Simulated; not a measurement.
**Molecular dynamics, with input and output: CH3AlFNS (part 1 of 3)**

- system: CH3AlFNS, SMILES N=[CH][Al]([F])[SH]
- method: RKS PBE-d3bjatm/def2-SVP

The geometry comes from this level: PBE0-D4/def2-TZVP. Figures and captions count atoms from 1; the log counts them from 0 in places.

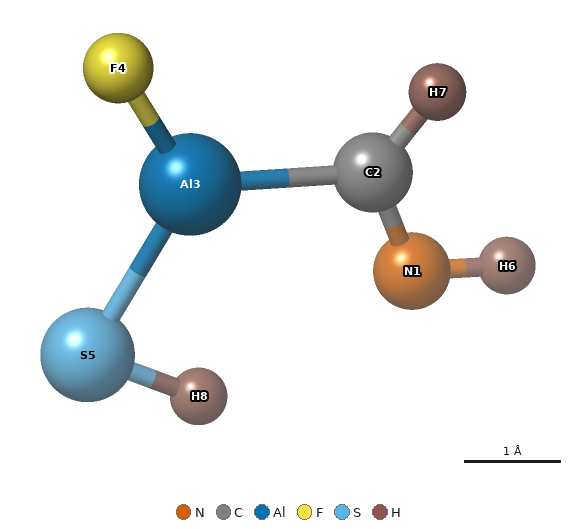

The structure as given in the input (ball-and-stick view, seen at a tilt; atoms are numbered from 1 in the order of the input). Sticks mark near contacts. Bond lengths as drawn: Al–C 1.97 Å, Al–F 1.65 Å, Al–S 2.16 Å, C–H 1.10 Å, C–N 1.27 Å, H–N 1.02 Å and H–S 1.35 Å.

### Key numbers

- outcome: finished
- mean temperature over the second half: 760 K
- trajectory: 50 steps, 50 fs
- ensemble: nvt_nose_hoover
- temperature in the input: 1500 K
- time step: 1 fs
- potential energy (last step): −22703.3276 eV
- mean-field energy (last step): −22703.1663 eV
- dispersion energy (last step): −0.1613 eV
- SCF solution under orbital rotations (last step): stable
- largest force (length of the vector) (last step): 3.674 eV/Å
- dipole moment (last step): 3.05 D
- hardware: 2 threads of Arm Neoverse V1, 23 GiB of memory available, shared host
- wall time: 78 s (CPU time 2.5 min)
- peak memory: 0.13 GiB

### Remarks

So short a trajectory is not equilibrated. The mean temperature stays far from the 1500 K of the thermostat over the second half: the run isn't equilibrated.

### Input file
```yaml
crystal:
  periodic: [false, false, false]
  atoms:
    - {symbol: N, position_ang: [-0.200622, 1.259154, 0.727741]}
    - {symbol: C, position_ang: [0.692900, 0.352591, 0.665267]}
    - {symbol: Al, position_ang: [0.222593, -1.074240, -0.605168]}
    - {symbol: F, position_ang: [1.225567, -2.356526, -0.853317]}
    - {symbol: S, position_ang: [-1.650077, -0.903403, -1.660794]}
    - {symbol: H, position_ang: [0.036660, 2.005883, 1.386975]}
    - {symbol: H, position_ang: [1.608225, 0.405627, 1.273265]}
    - {symbol: H, position_ang: [-1.842947, 0.253814, -0.989672]}
basis:
  gaussian: {orbitals: def2-SVP}
hamiltonian: {xc: {name: PBE}, dispersion: d3bjatm}
md: {timestep: 1 fs, n_steps: 50, ensemble: nvt_nose_hoover, temperature: 1500, initial_velocities: maxwell_boltzmann, seed: 47}
```

Launch command:
```bash
dft run in.yaml --threads 2 --pin off --events-out ev --progress --plain --max-ram 4352MiB
```

### The program's output
```
Functional definition: PBE
  name "PBE"
  cite "Perdew, Burke & Ernzerhof, Phys. Rev. Lett. 77, 3865 (1996) doi:10.1103/PhysRevLett.77.3865"
  parent pbe
  parameter kappa = 0.804
  parameter beta = 0.06672455060314922
  exchange = pbe_x(kappa = kappa, mu = beta*pi^2/3)
  correlation = pbe_c(beta = beta)
1050 factors; their error is unknown
mean field evaluation 1: about -22695.8559 eV, gradient 6.0e1 eV
mean field evaluation 2: about -22672.2837 eV, gradient 1.2e2 eV
mean field evaluation 4: about -22703.6025 eV, gradient 1.1e1 eV
mean field evaluation 8: about -22703.8776 eV, gradient 2.7e-1 eV
mean field evaluation 16: about -22703.8082 eV, gradient 1.5e-4 eV
mean field -22703.80822584 eV, -834.3495631055 hartree, gradient 3.1e-5 eV, S^2 0.000000; 0 other end points of the search recorded, 0 dependent functions left out
the calculation of the forces begins
reference -22703.80826332 eV, -834.3495644829 hartree; 27, 27 occupied and 66, 66 virtual orbitals, 1050 factors
md step     0: t =     0.00 fs  T =  1500.0 K  F+E_penalty+E_count = -22703.98200741 eV  E_kin = 1.163340 eV  conserved = -22702.81866742 eV  (28 SCF iters)
these checks for a lower state are left out or cut short: starts, cluster_reference, orbital_swaps, neighbouring_geometries, increment
1050 factors; their error is unknown
mean field -22703.76543102 eV, -834.3479904251 hartree, gradient 1.9e-5 eV, S^2 0.000000; 0 other end points of the search recorded, 0 dependent functions left out
the calculation of the forces begins
reference -22703.76546848 eV, -834.3479918017 hartree; 27, 27 occupied and 66, 66 virtual orbitals, 1050 factors
md step     1: t =     1.00 fs  T =  1454.5 K  F+E_penalty+E_count = -22703.93882541 eV  E_kin = 1.128062 eV  conserved = -22702.81076461 eV  (30 SCF iters, 3 dispersion substeps)
[... from here on the SCF iterations and repeated set-up lines of each step are left out, up to the last step ...]
md step     2: t =     2.00 fs  T =  1236.4 K  F+E_penalty+E_count = -22703.76040791 eV  E_kin = 0.958887 eV  conserved = -22702.80153143 eV  (30 SCF iters, 3 dispersion substeps)
md step     3: t =     3.00 fs  T =  1011.1 K  F+E_penalty+E_count = -22703.58080737 eV  E_kin = 0.784174 eV  conserved = -22702.79668191 eV  (30 SCF iters, 3 dispersion substeps)
md step     4: t =     4.00 fs  T =   878.9 K  F+E_penalty+E_count = -22703.47729080 eV  E_kin = 0.681677 eV  conserved = -22702.79574144 eV  (31 SCF iters, 3 dispersion substeps)
md step     5: t =     5.00 fs  T =   861.4 K  F+E_penalty+E_count = -22703.46565794 eV  E_kin = 0.668068 eV  conserved = -22702.79784477 eV  (32 SCF iters, 3 dispersion substeps)
md step     6: t =     6.00 fs  T =   916.1 K  F+E_penalty+E_count = -22703.51258620 eV  E_kin = 0.710525 eV  conserved = -22702.80250510 eV  (31 SCF iters, 3 dispersion substeps)
md step     7: t =     7.00 fs  T =   952.6 K  F+E_penalty+E_count = -22703.54709874 eV  E_kin = 0.738826 eV  conserved = -22702.80897176 eV  (30 SCF iters, 3 dispersion substeps)
md step     8: t =     8.00 fs  T =   862.1 K  F+E_penalty+E_count = -22703.48107678 eV  E_kin = 0.668594 eV  conserved = -22702.81348275 eV  (30 SCF iters, 3 dispersion substeps)
md step     9: t =     9.00 fs  T =   628.7 K  F+E_penalty+E_count = -22703.28755344 eV  E_kin = 0.487577 eV  conserved = -22702.80127116 eV  (30 SCF iters, 3 dispersion substeps)
md step    10: t =    10.00 fs  T =   506.3 K  F+E_penalty+E_count = -22703.17692678 eV  E_kin = 0.392681 eV  conserved = -22702.78581626 eV  (30 SCF iters, 3 dispersion substeps)
md step    11: t =    11.00 fs  T =   688.0 K  F+E_penalty+E_count = -22703.33844876 eV  E_kin = 0.533573 eV  conserved = -22702.80679999 eV  (31 SCF iters, 3 dispersion substeps)
md step    12: t =    12.00 fs  T =   885.8 K  F+E_penalty+E_count = -22703.50107313 eV  E_kin = 0.687029 eV  conserved = -22702.81649903 eV  (30 SCF iters, 3 dispersion substeps)
md step    13: t =    13.00 fs  T =   879.3 K  F+E_penalty+E_count = -22703.48602655 eV  E_kin = 0.681950 eV  conserved = -22702.80718406 eV  (31 SCF iters, 3 dispersion substeps)
md step    14: t =    14.00 fs  T =   770.6 K  F+E_penalty+E_count = -22703.39317711 eV  E_kin = 0.597669 eV  conserved = -22702.79927924 eV  (31 SCF iters, 3 dispersion substeps)
md step    15: t =    15.00 fs  T =   700.2 K  F+E_penalty+E_count = -22703.33585822 eV  E_kin = 0.543030 eV  conserved = -22702.79724770 eV  (31 SCF iters, 3 dispersion substeps)
md step    16: t =    16.00 fs  T =   715.0 K  F+E_penalty+E_count = -22703.34789301 eV  E_kin = 0.554514 eV  conserved = -22702.79848111 eV  (30 SCF iters, 3 dispersion substeps)
md step    17: t =    17.00 fs  T =   799.5 K  F+E_penalty+E_count = -22703.41377347 eV  E_kin = 0.620052 eV  conserved = -22702.79961758 eV  (30 SCF iters, 3 dispersion substeps)
md step    18: t =    18.00 fs  T =   931.3 K  F+E_penalty+E_count = -22703.51641299 eV  E_kin = 0.722309 eV  conserved = -22702.80097049 eV  (29 SCF iters, 3 dispersion substeps)
md step    19: t =    19.00 fs  T =  1068.7 K  F+E_penalty+E_count = -22703.62916137 eV  E_kin = 0.828874 eV  conserved = -22702.80833599 eV  (31 SCF iters, 3 dispersion substeps)
md step    20: t =    20.00 fs  T =  1085.6 K  F+E_penalty+E_count = -22703.64903647 eV  E_kin = 0.841963 eV  conserved = -22702.81644729 eV  (30 SCF iters, 3 dispersion substeps)
md step    21: t =    21.00 fs  T =   907.9 K  F+E_penalty+E_count = -22703.49636887 eV  E_kin = 0.704100 eV  conserved = -22702.80291525 eV  (31 SCF iters, 3 dispersion substeps)
md step    22: t =    22.00 fs  T =   774.5 K  F+E_penalty+E_count = -22703.37732830 eV  E_kin = 0.600642 eV  conserved = -22702.78845929 eV  (31 SCF iters, 3 dispersion substeps)
md step    23: t =    23.00 fs  T =   875.2 K  F+E_penalty+E_count = -22703.47205839 eV  E_kin = 0.678797 eV  conserved = -22702.80620301 eV  (31 SCF iters, 3 dispersion substeps)
md step    24: t =    24.00 fs  T =   978.8 K  F+E_penalty+E_count = -22703.55749374 eV  E_kin = 0.759097 eV  conserved = -22702.81271440 eV  (31 SCF iters, 3 dispersion substeps)
md step    25: t =    25.00 fs  T =   921.7 K  F+E_penalty+E_count = -22703.50466744 eV  E_kin = 0.714799 eV  conserved = -22702.80565201 eV  (31 SCF iters, 3 dispersion substeps)
md step    26: t =    26.00 fs  T =   778.9 K  F+E_penalty+E_count = -22703.38748737 eV  E_kin = 0.604110 eV  conserved = -22702.80052634 eV  (31 SCF iters, 3 dispersion substeps)
md step    27: t =    27.00 fs  T =   645.5 K  F+E_penalty+E_count = -22703.28045141 eV  E_kin = 0.500644 eV  conserved = -22702.79815669 eV  (30 SCF iters, 3 dispersion substeps)
md step    28: t =    28.00 fs  T =   577.9 K  F+E_penalty+E_count = -22703.22431963 eV  E_kin = 0.448230 eV  conserved = -22702.79552542 eV  (31 SCF iters, 3 dispersion substeps)
md step    29: t =    29.00 fs  T =   620.1 K  F+E_penalty+E_count = -22703.25619049 eV  E_kin = 0.480926 eV  conserved = -22702.79582491 eV  (29 SCF iters, 3 dispersion substeps)
md step    30: t =    30.00 fs  T =   754.2 K  F+E_penalty+E_count = -22703.36575076 eV  E_kin = 0.584891 eV  conserved = -22702.80277739 eV  (31 SCF iters, 3 dispersion substeps)
md step    31: t =    31.00 fs  T =   855.9 K  F+E_penalty+E_count = -22703.45167744 eV  E_kin = 0.663789 eV  conserved = -22702.81146127 eV  (30 SCF iters, 3 dispersion substeps)
md step    32: t =    32.00 fs  T =   785.7 K  F+E_penalty+E_count = -22703.39608796 eV  E_kin = 0.609389 eV  conserved = -22702.81201926 eV  (30 SCF iters, 3 dispersion substeps)
md step    33: t =    33.00 fs  T =   581.2 K  F+E_penalty+E_count = -22703.21945476 eV  E_kin = 0.450762 eV  conserved = -22702.79552317 eV  (30 SCF iters, 3 dispersion substeps)
md step    34: t =    34.00 fs  T =   511.0 K  F+E_penalty+E_count = -22703.15763265 eV  E_kin = 0.396294 eV  conserved = -22702.78943112 eV  (30 SCF iters, 3 dispersion substeps)
md step    35: t =    35.00 fs  T =   658.4 K  F+E_penalty+E_count = -22703.28783495 eV  E_kin = 0.510607 eV  conserved = -22702.80673709 eV  (31 SCF iters, 3 dispersion substeps)
md step    36: t =    36.00 fs  T =   773.1 K  F+E_penalty+E_count = -22703.38045172 eV  E_kin = 0.599606 eV  conserved = -22702.81215549 eV  (30 SCF iters, 3 dispersion substeps)
md step    37: t =    37.00 fs  T =   714.4 K  F+E_penalty+E_count = -22703.32738560 eV  E_kin = 0.554083 eV  conserved = -22702.80654564 eV  (30 SCF iters, 3 dispersion substeps)
md step    38: t =    38.00 fs  T =   556.0 K  F+E_penalty+E_count = -22703.19509991 eV  E_kin = 0.431179 eV  conserved = -22702.79887235 eV  (30 SCF iters, 3 dispersion substeps)
md step    39: t =    39.00 fs  T =   441.6 K  F+E_penalty+E_count = -22703.09916623 eV  E_kin = 0.342495 eV  conserved = -22702.79301674 eV  (30 SCF iters, 3 dispersion substeps)
md step    40: t =    40.00 fs  T =   476.0 K  F+E_penalty+E_count = -22703.12568785 eV  E_kin = 0.369138 eV  conserved = -22702.79423292 eV  (31 SCF iters, 3 dispersion substeps)
md step    41: t =    41.00 fs  T =   644.3 K  F+E_penalty+E_count = -22703.25966781 eV  E_kin = 0.499694 eV  conserved = -22702.79935613 eV  (30 SCF iters, 3 dispersion substeps)
md step    42: t =    42.00 fs  T =   852.6 K  F+E_penalty+E_count = -22703.42374806 eV  E_kin = 0.661260 eV  conserved = -22702.80421346 eV  (30 SCF iters, 3 dispersion substeps)
md step    43: t =    43.00 fs  T =   996.6 K  F+E_penalty+E_count = -22703.53864247 eV  E_kin = 0.772899 eV  conserved = -22702.81043555 eV  (30 SCF iters, 3 dispersion substeps)
md step    44: t =    44.00 fs  T =   977.6 K  F+E_penalty+E_count = -22703.52222043 eV  E_kin = 0.758206 eV  conserved = -22702.81193698 eV  (30 SCF iters, 3 dispersion substeps)
md step    45: t =    45.00 fs  T =   835.2 K  F+E_penalty+E_count = -22703.39204432 eV  E_kin = 0.647713 eV  conserved = -22702.79528075 eV  (31 SCF iters, 3 dispersion substeps)
md step    46: t =    46.00 fs  T =   842.3 K  F+E_penalty+E_count = -22703.38977942 eV  E_kin = 0.653220 eV  conserved = -22702.79037704 eV  (30 SCF iters, 3 dispersion substeps)
md step    47: t =    47.00 fs  T =  1051.6 K  F+E_penalty+E_count = -22703.57059448 eV  E_kin = 0.815550 eV  conserved = -22702.81217658 eV  (30 SCF iters, 3 dispersion substeps)
md step    48: t =    48.00 fs  T =  1143.9 K  F+E_penalty+E_count = -22703.64197267 eV  E_kin = 0.887152 eV  conserved = -22702.81586001 eV  (31 SCF iters, 3 dispersion substeps)
md step    49: t =    49.00 fs  T =   997.9 K  F+E_penalty+E_count = -22703.51346367 eV  E_kin = 0.773918 eV  conserved = -22702.80445236 eV  (30 SCF iters, 3 dispersion substeps)
these checks for a lower state are left out or cut short: starts, cluster_reference, orbital_swaps, neighbouring_geometries, increment
1050 factors; their error is unknown
mean field -22703.16625962 eV, -834.3259712823 hartree, gradient 2.2e-5 eV, S^2 0.000000; 0 other end points of the search recorded, 0 dependent functions left out
the calculation of the forces begins
reference -22703.16629745 eV, -834.3259726724 hartree; 27, 27 occupied and 66, 66 virtual orbitals, 1050 factors
1050 factors; their error is unknown
mean field evaluation 416: about -22700.9848 eV, gradient 2.9e1 eV
mean field -22703.16625962 eV, -834.3259712823 hartree, gradient 2.5e-5 eV, S^2 0.000000; 1 other end points of the search recorded, 0 dependent functions left out
the calculation of the forces begins
reference -22703.16629745 eV, -834.3259726724 hartree; 27, 27 occupied and 66, 66 virtual orbitals, 1050 factors
md step    50: t =    50.00 fs  T =   773.0 K  F+E_penalty+E_count = -22703.32753886 eV  E_kin = 0.599510 eV  conserved = -22702.79619181 eV  (30 SCF iters, 3 dispersion substeps)
```

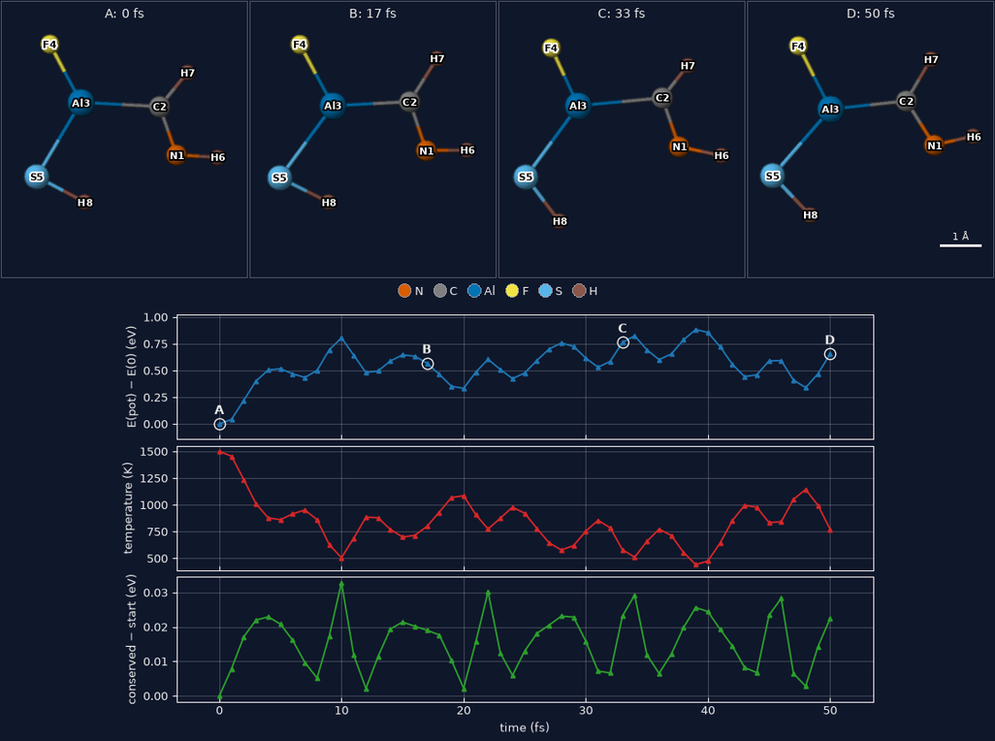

Frames of the molecular dynamics (ball-and-stick, seen on its broad side) above the curves, on which the letters mark them. The trajectory kept here has 51 frames over 50 fs. The temperature starts at 1500 K, ranges from 442 to 1500 K and averages 760 K over the second half. The potential energy ends 0.654 eV above its first value. The conserved quantity stays within 0.033 eV. After an unweighted best fit of the last frame on the first, the root-mean-square displacement is 0.36 Å, and H8 has moved furthest (0.69 Å).

```
Total energy: -22703.32757669 eV, -834.3318995752 hartree
Atom 0 at     0.093797     1.370207     0.926556 Å, force    -1.021561    -2.017957    -0.496812 eV/Å
Atom 1 at     0.789754     0.287346     0.732391 Å, force     2.579597     2.514819     0.722605 eV/Å
Atom 2 at     0.055304    -0.962402    -0.495337 Å, force     1.295830    -2.644131    -1.559980 eV/Å
Atom 3 at     1.240912    -2.244711    -0.877528 Å, force    -1.558455     1.486577     0.477484 eV/Å
Atom 4 at    -1.699302    -1.079846    -1.835763 Å, force     0.261864     0.043299     0.349373 eV/Å
Atom 5 at     0.607228     1.998618     1.507393 Å, force     0.886472     1.412932     0.733057 eV/Å
Atom 6 at     2.001364     0.376251     1.020388 Å, force    -2.413912    -0.915383    -0.302303 eV/Å
Atom 7 at    -2.297643     0.035516    -1.338314 Å, force    -0.029836     0.119844     0.076576 eV/Å
Dipole moment:    -0.023929     0.497767     0.394141 e Å
```

### Trajectory as extended XYZ (Å, eV, eV/Å), 51 frames, from step=0 to step=50
```
8
Properties=species:S:1:pos:R:3:forces:R:3 step=0 time_fs=0.0 energy=-22703.98201 temperature=1500.0
N    -0.2006    1.2592    0.7277   -1.0070   0.2998  -0.4247
C     0.6929    0.3526    0.6653    0.2458  -0.5415  -0.2175
Al    0.2226   -1.0742   -0.6052   -0.3325   0.5518   0.1700
F     1.2256   -2.3565   -0.8533    0.5936  -0.7850  -0.1653
S    -1.6501   -0.9034   -1.6608   -0.2069  -0.3840  -0.3925
H     0.0367    2.0059    1.3870    0.1532   0.4642   0.4139
H     1.6082    0.4056    1.2733    0.5788  -0.0432   0.3321
H    -1.8429    0.2538   -0.9897   -0.0251   0.4378   0.2840
```
